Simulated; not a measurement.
# CH3AlClF: single points with varied inputs

Aim: run CH3AlClF under a spread of inputs, and see what each costs and gives.

The runs use an electronic-structure code, Gaussian basis; the settings change from run to run.

## (1) The molecule

The structure was relaxed beforehand with PBE0-D4 in a triple-zeta def2 set.

7 atoms, charge 0, spin multiplicity 1.

Atoms are counted from 1 here; the program's logs count them from 0.

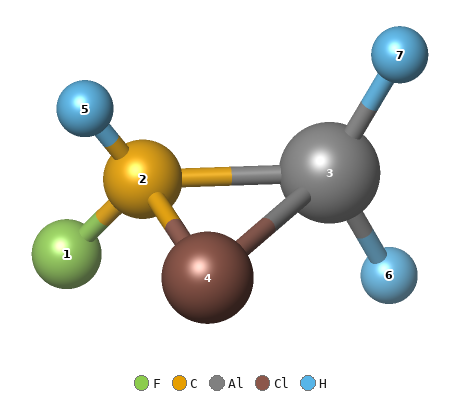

The geometry (fluorine green, carbon amber, aluminium grey, chlorine brown, hydrogen blue); atoms are numbered from 1 in the order of the file.

As a file:

```xyz
7

F    -1.3305   -1.4850    0.2832
C    -0.3404   -0.8193   -0.3313
Al    0.6749    0.6436    0.5410
Cl   -1.0815    0.7736   -1.1101
H    -0.0328   -1.3771   -1.2169
H     0.1284    1.1543    1.9294
H     2.0430    1.0418   -0.1409
```

## (2) BHLYP/6-31G

Set apart from the defaults: D3(BJ) with three-body dispersion.

in.yaml reads:

```yaml
crystal:
  periodic: [false, false, false]
  atoms:
    - {symbol: F, position_ang: [-1.330488, -1.484980, 0.283245]}
    - {symbol: C, position_ang: [-0.340354, -0.819325, -0.331273]}
    - {symbol: Al, position_ang: [0.674926, 0.643596, 0.540986]}
    - {symbol: Cl, position_ang: [-1.081535, 0.773624, -1.110115]}
    - {symbol: H, position_ang: [-0.032823, -1.377113, -1.216934]}
    - {symbol: H, position_ang: [0.128434, 1.154342, 1.929417]}
    - {symbol: H, position_ang: [2.043040, 1.041756, -0.140926]}
basis:
  gaussian: {orbitals: 6-31G}
hamiltonian: {xc: {name: BHLYP}, dispersion: d3bjatm}
```

On the command line:

```bash
$ dft run in.yaml --threads 2 --pin off --events-out ev --progress --plain --max-ram 4352MiB
```

The program printed:

```text
Functional definition: BHLYP
  name "BHLYP"
  cite "Becke, J. Chem. Phys. 98, 1372 (1993) doi:10.1063/1.464304"
  cite "Becke, Phys. Rev. A 38, 3098 (1988) doi:10.1103/PhysRevA.38.3098"
  cite "Lee, Yang & Parr, Phys. Rev. B 37, 785 (1988) doi:10.1103/PhysRevB.37.785"
  parameter a = 0.5
  exchange = (1 - a)*b88_x + a*exact_x
  correlation = lyp_c
576 factors; integrals over basis functions are off by at most 2.0e-4 eV
mean field evaluation 1: about -22915.6927 eV, gradient 1.8e1 eV
mean field evaluation 2: about -22915.9208 eV, gradient 1.8e1 eV
mean field evaluation 4: about -22916.3589 eV, gradient 1.8e0 eV
mean field evaluation 8: about -22916.5902 eV, gradient 3.8e-2 eV
mean field evaluation 16: about -22916.5902 eV, gradient 5.1e-5 eV
mean field -22916.59021306 eV, -842.1691569070 hartree, gradient 5.1e-5 eV, S^2 0.000000; 0 other end points of the search recorded, 0 dependent functions left out
reference -22916.59037442 eV, -842.1691628369 hartree; 24, 24 occupied and 26, 26 virtual orbitals, 576 factors
Total energy: -22916.80038618 eV, -842.1768806268 hartree
```

Run time: 1 s. Hardware: 2 threads of Arm Neoverse V1, shared host.

## (3) SPW92/aug-cc-pVDZ

Options: atoms shaken by 0.08 Å.

in.yaml reads:

```yaml
crystal:
  periodic: [false, false, false]
  atoms:
    - {symbol: F, position_ang: [-1.355451, -1.371882, 0.243385]}
    - {symbol: C, position_ang: [-0.420689, -0.835075, -0.365736]}
    - {symbol: Al, position_ang: [0.509353, 0.734369, 0.518385]}
    - {symbol: Cl, position_ang: [-1.057836, 0.778078, -1.087091]}
    - {symbol: H, position_ang: [-0.103212, -1.369195, -1.233142]}
    - {symbol: H, position_ang: [0.118957, 1.018893, 1.861286]}
    - {symbol: H, position_ang: [2.091787, 1.045389, -0.044197]}
basis:
  gaussian: {orbitals: aug-cc-pVDZ}
hamiltonian: {xc: {name: SPW92}}
```

Launched as before.

The program printed:

```text
Functional definition: SPW92
  name "SPW92"
  cite "Dirac, Proc. Camb. Phil. Soc. 26, 376 (1930) doi:10.1017/S0305004100016108"
  cite "Slater, Phys. Rev. 81, 385 (1951) doi:10.1103/PhysRev.81.385"
  cite "Perdew & Wang, Phys. Rev. B 45, 13244 (1992) doi:10.1103/PhysRevB.45.13244"
  exchange = slater_x
  correlation = pw_c
1261 factors; their error is unknown
mean field evaluation 1: about -22818.3581 eV, gradient 4.9e1 eV
mean field evaluation 2: about -22804.9781 eV, gradient 8.2e1 eV
mean field evaluation 4: about -22824.4196 eV, gradient 6.4e0 eV
mean field evaluation 8: about -22824.4527 eV, gradient 2.4e-1 eV
mean field evaluation 16: about -22824.4528 eV, gradient 2.2e-5 eV
mean field -22824.45281600 eV, -838.7831700184 hartree, gradient 2.2e-5 eV, S^2 0.000000; 0 other end points of the search recorded, 0 dependent functions left out
reference -22824.45288635 eV, -838.7831726034 hartree; 24, 24 occupied and 103, 103 virtual orbitals, 1261 factors
Total energy: -22824.45288635 eV, -838.7831726034 hartree
```

It took 1.1 s on 2 threads of Arm Neoverse V1, shared host.

## (4) PBE0-DH/def2-TZVP

in.yaml reads:

```yaml
crystal:
  periodic: [false, false, false]
  atoms:
    - {symbol: F, position_ang: [-1.330488, -1.484980, 0.283245]}
    - {symbol: C, position_ang: [-0.340354, -0.819325, -0.331273]}
    - {symbol: Al, position_ang: [0.674926, 0.643596, 0.540986]}
    - {symbol: Cl, position_ang: [-1.081535, 0.773624, -1.110115]}
    - {symbol: H, position_ang: [-0.032823, -1.377113, -1.216934]}
    - {symbol: H, position_ang: [0.128434, 1.154342, 1.929417]}
    - {symbol: H, position_ang: [2.043040, 1.041756, -0.140926]}
basis:
  gaussian: {orbitals: def2-TZVP}
hamiltonian: {xc: {name: PBE0-DH}}
output: {forces: true}
```

Launched as before.

The program printed:

```text
Functional definition: PBE0-DH
  name "PBE0-DH"
  cite "Brémond & Adamo, J. Chem. Phys. 135, 024106 (2011) doi:10.1063/1.3604569"
  cite "Perdew, Burke & Ernzerhof, Phys. Rev. Lett. 77, 3865 (1996) doi:10.1103/PhysRevLett.77.3865"
  parameter a = 1/2
  parameter c = 1/8
  exchange = (1 - a)*pbe_x + a*exact_x
  correlation = (1 - c)*pbe_c + c*(mp2_os + mp2_ss)
1004 factors; integrals over basis functions are off by at most 8.7e-4 eV
mean field evaluation 1: about -22907.6706 eV, gradient 2.2e1 eV
mean field evaluation 2: about -22907.7896 eV, gradient 2.2e1 eV
mean field evaluation 4: about -22908.6823 eV, gradient 2.9e0 eV
mean field evaluation 8: about -22908.6992 eV, gradient 9.6e-2 eV
mean field evaluation 16: about -22908.6992 eV, gradient 2.2e-5 eV
mean field -22908.69917772 eV, -841.8791667073 hartree, gradient 6.5e-6 eV, S^2 0.000000; 0 other end points of the search recorded, 0 dependent functions left out
12 core orbitals not correlated: weight in the atoms' cores, before any rotation towards them, 1.000 or more for the frozen orbitals, at most 0.000 for the correlated occupied ones
reference -22908.69919787 eV, -841.8791674476 hartree; 12, 12 occupied and 130, 130 virtual orbitals, 1004 factors
second order -22.55410308 eV of doubles, -0.00000000 eV of singles
the calculation of the forces begins
Total energy: -22911.51846075 eV, -841.9827734476 hartree
Atom 0 at    -1.330488    -1.484980     0.283245 Å, force     0.170987     0.142970    -0.125670 eV/Å
Atom 1 at    -0.340354    -0.819325    -0.331273 Å, force    -0.129395    -0.035906    -0.030230 eV/Å
Atom 2 at     0.674926     0.643596     0.540986 Å, force    -0.026522    -0.002083    -0.020288 eV/Å
Atom 3 at    -1.081535     0.773624    -1.110115 Å, force     0.065992    -0.137583     0.086216 eV/Å
Atom 4 at    -0.032823    -1.377113    -1.216934 Å, force    -0.048965     0.077752     0.119314 eV/Å
Atom 5 at     0.128434     1.154342     1.929417 Å, force     0.033084    -0.025701    -0.067692 eV/Å
Atom 6 at     2.043040     1.041756    -0.140926 Å, force    -0.065181    -0.019450     0.038351 eV/Å
Dipole moment:     0.159515    -0.146504    -0.146209 e Å
```

Run time: 9 s. Hardware: 2 threads of Arm Neoverse V1, shared host; peak memory 0.5 GiB.

Largest force 0.256 eV/Å, dipole 1.26 D.

## (5) r2SCAN0/def2-SVPD

Set apart from the defaults: multiplicity 3, atoms shaken by 0.03 Å, density fitting with def2-universal-jkfit, D3(BJ) dispersion, the search for lower states set to light.

in.yaml reads:

```yaml
crystal:
  periodic: [false, false, false]
  atoms:
    - {symbol: F, position_ang: [-1.345462, -1.478694, 0.281298]}
    - {symbol: C, position_ang: [-0.347109, -0.878179, -0.326575]}
    - {symbol: Al, position_ang: [0.687079, 0.664287, 0.520723]}
    - {symbol: Cl, position_ang: [-1.130062, 0.810255, -1.054071]}
    - {symbol: H, position_ang: [-0.053562, -1.376376, -1.172885]}
    - {symbol: H, position_ang: [0.123815, 1.103207, 1.860155]}
    - {symbol: H, position_ang: [2.027871, 1.044206, -0.122108]}
basis:
  gaussian: {orbitals: def2-SVPD, fitting: {mean_field: def2-universal-jkfit}}
magnetization: {spin_polarized: true, initial_magnetization: 2}
hamiltonian: {xc: {name: r2SCAN0}, dispersion: d3bj}
scf: {lower_state_search: light}
output: {forces: true}
```

Same command.

The program printed:

```text
Warning: the engine holds no damping parameters fitted to this dispersion correction and functional, so the run takes those fitted to r2scan0 beside the three-body term, which d3bj leaves out (hamiltonian.dispersion, under Limitations)
Functional definition: r2SCAN0
  name "r2SCAN0"
  cite "Bursch, Neugebauer, Ehlert & Grimme, J. Chem. Phys. 156, 134105 (2022) doi:10.1063/5.0086040"
  cite "Furness, Kaplan, Ning, Perdew & Sun, J. Phys. Chem. Lett. 11, 8208 (2020) doi:10.1021/acs.jpclett.0c02405"
  cite "Furness, Kaplan, Ning, Perdew & Sun, J. Phys. Chem. Lett. 11, 9248 (2020) doi:10.1021/acs.jpclett.0c03077"
  parent r2scan
  parameter a = 0.25
  parameter k0 = 0.174
  parameter k1 = 0.065
  parameter a1 = 4.9479
  exchange = (1 - a)*r2scan_x(k0 = k0, k1 = k1, a1 = a1) + a*exact_x
  correlation = r2scan_c
462 factors; integrals over basis functions are off by at most 3.7e-1 eV
mean field evaluation 1: about -22903.4832 eV, gradient 1.5e1 eV
mean field evaluation 2: about -22903.7920 eV, gradient 1.4e1 eV
mean field evaluation 4: about -22904.8083 eV, gradient 1.1e0 eV
mean field evaluation 8: about -22904.8245 eV, gradient 1.5e-1 eV
mean field evaluation 16: about -22904.8247 eV, gradient 2.0e-4 eV
mean field -22904.82474272 eV, -841.7367838470 hartree, gradient 1.8e-5 eV, S^2 2.011482; 0 other end points of the search recorded, 0 dependent functions left out
the calculation of the forces begins
reference -22904.82476285 eV, -841.7367845868 hartree; 25, 23 occupied and 93, 95 virtual orbitals, 462 factors
Total energy: -22904.86717110 eV, -841.7383430615 hartree
Atom 0 at    -1.345462    -1.478694     0.281298 Å, force    -0.038752    -0.021716     0.812803 eV/Å
Atom 1 at    -0.347109    -0.878179    -0.326575 Å, force    -0.173336    -3.809310     2.322914 eV/Å
Atom 2 at     0.687079     0.664287     0.520723 Å, force    -0.653622     0.896395    -0.749916 eV/Å
Atom 3 at    -1.130062     0.810255    -1.054071 Å, force    -1.304324     4.668485    -1.055013 eV/Å
Atom 4 at    -0.053562    -1.376376    -1.172885 Å, force     1.859848    -1.582734    -1.897804 eV/Å
Atom 5 at     0.123815     1.103207     1.860155 Å, force    -0.211078    -0.000043     0.832978 eV/Å
Atom 6 at     2.027871     1.044206    -0.122108 Å, force     0.521264    -0.151075    -0.265963 eV/Å
Dipole moment:     0.391919    -0.187721     0.078887 e Å
```

Run time: 7.5 s. Hardware: 2 threads of Arm Neoverse V1, shared host; peak memory 0.27 GiB.

Largest force 4.961 eV/Å, dipole 2.12 D, ⟨S²⟩ 2.011.

## (6) B2GP-PLYP/def2-SVPD

Options: multiplicity 3, finite nuclei.

in.yaml reads:

```yaml
crystal:
  periodic: [false, false, false]
  atoms:
    - {symbol: F, position_ang: [-1.330488, -1.484980, 0.283245]}
    - {symbol: C, position_ang: [-0.340354, -0.819325, -0.331273]}
    - {symbol: Al, position_ang: [0.674926, 0.643596, 0.540986]}
    - {symbol: Cl, position_ang: [-1.081535, 0.773624, -1.110115]}
    - {symbol: H, position_ang: [-0.032823, -1.377113, -1.216934]}
    - {symbol: H, position_ang: [0.128434, 1.154342, 1.929417]}
    - {symbol: H, position_ang: [2.043040, 1.041756, -0.140926]}
basis:
  gaussian: {orbitals: def2-SVPD, nuclear_model: gaussian}
magnetization: {spin_polarized: true, initial_magnetization: 2}
hamiltonian: {xc: {name: B2GP-PLYP}}
```

Launched as before.

The program printed:

```text
Functional definition: B2GP-PLYP
  name "B2GP-PLYP"
  cite "Karton, Tarnopolsky, Lamère, Schatz & Martin, J. Phys. Chem. A 112, 12868 (2008) doi:10.1021/jp801805p"
  cite "Becke, Phys. Rev. A 38, 3098 (1988) doi:10.1103/PhysRevA.38.3098"
  cite "Lee, Yang & Parr, Phys. Rev. B 37, 785 (1988) doi:10.1103/PhysRevB.37.785"
  parameter a = 0.65
  parameter c = 0.36
  exchange = (1 - a)*b88_x + a*exact_x
  correlation = (1 - c)*lyp_c + c*(mp2_os + mp2_ss)
1117 factors; integrals over basis functions are off by at most 9.8e-4 eV
mean field evaluation 1: about -22887.0678 eV, gradient 1.3e1 eV
mean field evaluation 2: about -22887.1116 eV, gradient 1.3e1 eV
mean field evaluation 4: about -22888.1594 eV, gradient 3.1e0 eV
mean field evaluation 8: about -22888.2646 eV, gradient 3.2e-1 eV
mean field evaluation 16: about -22888.2707 eV, gradient 4.0e-3 eV
mean field -22888.27071216 eV, -841.1284344447 hartree, gradient 8.5e-6 eV, S^2 2.014268; 0 other end points of the search recorded, 0 dependent functions left out
12 core orbitals not correlated: weight in the atoms' cores, before any rotation towards them, 1.000 or more for the frozen orbitals, at most 0.000 for the correlated occupied ones
reference -22888.27084251 eV, -841.1284392352 hartree; 13, 11 occupied and 93, 95 virtual orbitals, 1117 factors
second order -17.15847648 eV of doubles, -0.00000000 eV of singles
Total energy: -22894.44789405 eV, -841.3554416921 hartree
```

Wall time 5.5 s (2 threads of Arm Neoverse V1, shared host); peak memory 0.33 GiB.

⟨S²⟩ 2.014.

(Part 1 of 2 ends here.)
